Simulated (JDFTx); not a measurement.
## Band-structure run of BaTe

BaTe (Fm-3m, 2 atoms in the cell), computed with Kohn-Sham DFT of a periodic cell, r2SCAN, SG15-PBE-1.2, no spin polarisation (JDFTx 1.7.0 (patched build)).

The structure derives from an entry of the Crystallography Open Database.

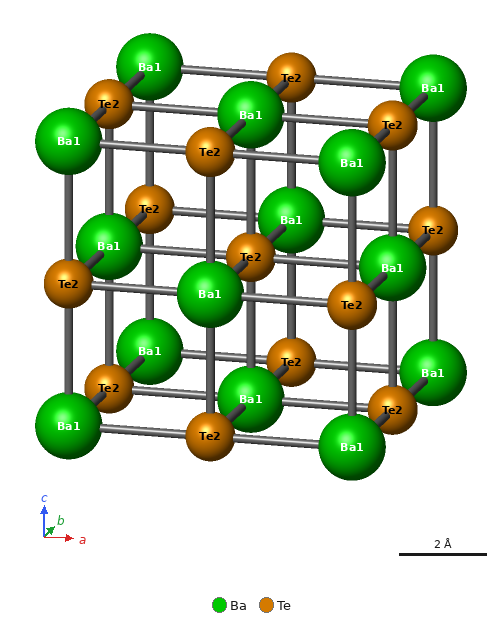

Fig. 1: The input geometry (ball-and-stick view of the cell 4 times as large as that of the calculation, set on its symmetry axes, seen slightly off an axis; atoms are numbered from 1 in the order of the input). An atom can appear more than once, as a periodic image. Near neighbours in the periodic cell (some may lie outside the picture): Ba has 6 Te at 3.41 Å; Te has 6 Ba at 3.41 Å.

**Input**
```
include BaTe.lattice
coords-type Lattice
include BaTe.ionpos

ion-species pseudo/Ba.upf
ion-species pseudo/Te.upf
elec-cutoff 40 320
elec-ex-corr mgga-x-r2scan mgga-c-r2scan
elec-smearing Fermi 0.0018374661
elec-n-bands 19
electronic-minimize nIterations 30 energyDiffThreshold 1e-06
davidson-band-ratio 1.3
forces-output-coords Cartesian
include path.kpoints
symmetries none
fix-electron-density run.$VAR

dump-name bands.$VAR
dump End Ecomponents EigStats BandEigs Kpoints Forces
```

**File BaTe.lattice**
```
lattice \
    0.0000000000     6.4439660850     6.4439660850 \
    6.4439660850     0.0000000000     6.4439660850 \
    6.4439660850     6.4439660850     0.0000000000
```

**File BaTe.ionpos**
```
ion Ba     0.0000000000     0.0000000000     0.0000000000 1
ion Te     0.5000000000     0.5000000000     0.5000000000 1
```

**File path.kpoints**
```
kpoint +0.0000000000 +0.0000000000 +0.0000000000 0.020000000000
kpoint +0.0714285714 +0.0000000000 +0.0714285714 0.020000000000
kpoint +0.1428571429 +0.0000000000 +0.1428571429 0.020000000000
kpoint +0.2142857143 +0.0000000000 +0.2142857143 0.020000000000
kpoint +0.2857142857 +0.0000000000 +0.2857142857 0.020000000000
kpoint +0.3571428571 +0.0000000000 +0.3571428571 0.020000000000
kpoint +0.4285714286 +0.0000000000 +0.4285714286 0.020000000000
kpoint +0.5000000000 +0.0000000000 +0.5000000000 0.020000000000
kpoint +0.5000000000 +0.0833333333 +0.5833333333 0.020000000000
kpoint +0.5000000000 +0.1666666667 +0.6666666667 0.020000000000
kpoint +0.5000000000 +0.2500000000 +0.7500000000 0.020000000000
kpoint +0.4375000000 +0.3125000000 +0.7500000000 0.020000000000
kpoint +0.3750000000 +0.3750000000 +0.7500000000 0.020000000000
kpoint +0.3281250000 +0.3281250000 +0.6562500000 0.020000000000
kpoint +0.2812500000 +0.2812500000 +0.5625000000 0.020000000000
kpoint +0.2343750000 +0.2343750000 +0.4687500000 0.020000000000
kpoint +0.1875000000 +0.1875000000 +0.3750000000 0.020000000000
kpoint +0.1406250000 +0.1406250000 +0.2812500000 0.020000000000
kpoint +0.0937500000 +0.0937500000 +0.1875000000 0.020000000000
kpoint +0.0468750000 +0.0468750000 +0.0937500000 0.020000000000
kpoint +0.0000000000 +0.0000000000 +0.0000000000 0.020000000000
kpoint +0.0833333333 +0.0833333333 +0.0833333333 0.020000000000
kpoint +0.1666666667 +0.1666666667 +0.1666666667 0.020000000000
kpoint +0.2500000000 +0.2500000000 +0.2500000000 0.020000000000
kpoint +0.3333333333 +0.3333333333 +0.3333333333 0.020000000000
kpoint +0.4166666667 +0.4166666667 +0.4166666667 0.020000000000
kpoint +0.5000000000 +0.5000000000 +0.5000000000 0.020000000000
kpoint +0.5250000000 +0.4500000000 +0.5250000000 0.020000000000
kpoint +0.5500000000 +0.4000000000 +0.5500000000 0.020000000000
kpoint +0.5750000000 +0.3500000000 +0.5750000000 0.020000000000
kpoint +0.6000000000 +0.3000000000 +0.6000000000 0.020000000000
kpoint +0.6250000000 +0.2500000000 +0.6250000000 0.020000000000
kpoint +0.5625000000 +0.2500000000 +0.6875000000 0.020000000000
kpoint +0.5000000000 +0.2500000000 +0.7500000000 0.020000000000
kpoint +0.5000000000 +0.2916666667 +0.7083333333 0.020000000000
kpoint +0.5000000000 +0.3333333333 +0.6666666667 0.020000000000
kpoint +0.5000000000 +0.3750000000 +0.6250000000 0.020000000000
kpoint +0.5000000000 +0.4166666667 +0.5833333333 0.020000000000
kpoint +0.5000000000 +0.4583333333 +0.5416666667 0.020000000000
kpoint +0.5000000000 +0.5000000000 +0.5000000000 0.020000000000
kpoint +0.4791666667 +0.4791666667 +0.5416666667 0.020000000000
kpoint +0.4583333333 +0.4583333333 +0.5833333333 0.020000000000
kpoint +0.4375000000 +0.4375000000 +0.6250000000 0.020000000000
kpoint +0.4166666667 +0.4166666667 +0.6666666667 0.020000000000
kpoint +0.3958333333 +0.3958333333 +0.7083333333 0.020000000000
kpoint +0.3750000000 +0.3750000000 +0.7500000000 0.020000000000
kpoint +0.6250000000 +0.2500000000 +0.6250000000 0.020000000000
kpoint +0.5833333333 +0.1666666667 +0.5833333333 0.020000000000
kpoint +0.5416666667 +0.0833333333 +0.5416666667 0.020000000000
kpoint +0.5000000000 +0.0000000000 +0.5000000000 0.020000000000
```

Hardware: 2 threads of Arm Neoverse V1, 24 GiB of memory available, shared host.

Run as:
```bash
jdftx -c 2 -i bands.in -o bands.out
```

**What the program printed**
```
*************** JDFTx 1.7.0 (patched build) ***************

Input parsed successfully to the following command list (including defaults):
[... the input with its defaults ...]

---------- Initializing the Grid ----------
R =
[            0      6.44397      6.44397  ]
[      6.44397            0      6.44397  ]
[      6.44397      6.44397            0  ]
unit cell volume = 535.168
G =
[  -0.487525   0.487525   0.487525  ]
[   0.487525  -0.487525   0.487525  ]
[   0.487525   0.487525  -0.487525  ]
Minimum fftbox size, Smin = [  76  76  76  ]
Chosen fftbox size, S = [  80  80  80  ]

---------- Initializing tighter grid for wavefunction operations ----------
R =
[            0      6.44397      6.44397  ]
[      6.44397            0      6.44397  ]
[      6.44397      6.44397            0  ]
unit cell volume = 535.168
G =
[  -0.487525   0.487525   0.487525  ]
[   0.487525  -0.487525   0.487525  ]
[   0.487525   0.487525  -0.487525  ]
Minimum fftbox size, Smin = [  52  52  52  ]
Chosen fftbox size, S = [  54  54  54  ]

---------- Exchange Correlation functional ----------
Initialized LibXC exchange functional 'Re-regularized SCAN exchange by Furness et al'
Initialized LibXC correlation functional 'Re-regularized SCAN correlation by Furness et al'

---------- Setting up pseudopotentials ----------
Width of ionic core gaussian charges (only for fluid interactions / plotting) set to 0

Reading pseudopotential file 'pseudo/Ba.upf':
  'Ba' pseudopotential, 'PBE' functional
  Generated using ONCVPSP code by D. R. Hamann
  10 valence electrons, 0 orbitals, 8 projectors, 602 radial grid points, with lMax = 3
  Core radius for overlap checks: 2.54 bohrs.

Reading pseudopotential file 'pseudo/Te.upf':
  'Te' pseudopotential, 'PBE' functional
  Generated using ONCVPSP code by D. R. Hamann
  16 valence electrons, 0 orbitals, 6 projectors, 602 radial grid points, with lMax = 2
  Core radius for overlap checks: 2.40 bohrs.

Initialized 2 species with 2 total atoms.

Folded 50 k-points by 1x1x1 to 50 k-points.

---------- Setting up k-points, bands, fillings ----------
No reducable k-points.
Computing the number of bands and number of electrons
Calculating initial fillings.
nElectrons:  26.000000   nBands: 19   nStates: 50

----- Setting up reduced wavefunction bases (one per k-point) -----
average nbasis = 6462.360 , ideal nbasis = 6466.566

---------- Setting up ewald sum ----------
Optimum gaussian width for ewald sums = 2.926738 bohr.
Real space sum over 1331 unit cells with max indices [  5  5  5  ]
Reciprocal space sum over 2197 terms with max indices [  6  6  6  ]

---------- Allocating electronic variables ----------
Reading n from file 'run.n' ... done
Reading tau from file 'run.tau' ... done
Initializing wave functions:  (No orbitals for LCAO)  bandwidth-limited random numbers

----------- Band structure minimization -------------
Minimization will be done independently for each quantum number.

---- Minimization of quantum number:     0  [ +0.0000000 +0.0000000 +0.0000000 ]  0.040000000 ----
BandDavidson: Iter:   0  Eband: +0.362682494927677
BandDavidson: Iter:   1  Eband: +0.191765938546219  dEband: -1.709166e-01
BandDavidson: Iter:   2  Eband: +0.025103353481745  dEband: -1.666626e-01
BandDavidson: Iter:   3  Eband: -0.083364538409304  dEband: -1.084679e-01
[... 1253 lines of inner loops ...]
BandDavidson: Iter:  16  Eband: -0.111715240044684  dEband: -1.090682e-06
BandDavidson: Iter:  17  Eband: -0.111716051750617  dEband: -8.117059e-07
BandDavidson: Converged (dEband<1.000000e-06)
	FillingsUpdate:  mu: +0.304209413  nElectrons: 26.000000

Dumping 'bands.eigStats' ...
	eMin: -0.990998 at state 49 ( [ +0.500000 +0.000000 +0.500000 ] spin 0 )
	HOMO: +0.269059 at state 20 ( [ +0.000000 +0.000000 +0.000000 ] spin 0 )
	mu  : +0.304209
	LUMO: +0.337233 at state 49 ( [ +0.500000 +0.000000 +0.500000 ] spin 0 )
	eMax: +0.611425 at state 33 ( [ +0.500000 +0.250000 -0.250000 ] spin 0 )
	HOMO-LUMO gap: +0.068173
	Optical gap  : +0.080881 at state 49 ( [ +0.500000 +0.000000 +0.500000 ] spin 0 )
Done!
```

**Results in brief**

| quantity | value |
| --- | --- |
| outcome | converged |
| space group (tolerance 0.01 Å) | Fm-3m (225) |
| electrons treated | 26 |
| gap on the band path | 1.86 eV |
| wall time | 5 min (CPU time 9.3 min) |
| peak memory | 0.22 GiB |

**Remarks**

Points of doubt noted for this run: coarse mesh; metagga forces on grid. The k-point mesh is coarse for a cell of this size, so the results may not be converged.
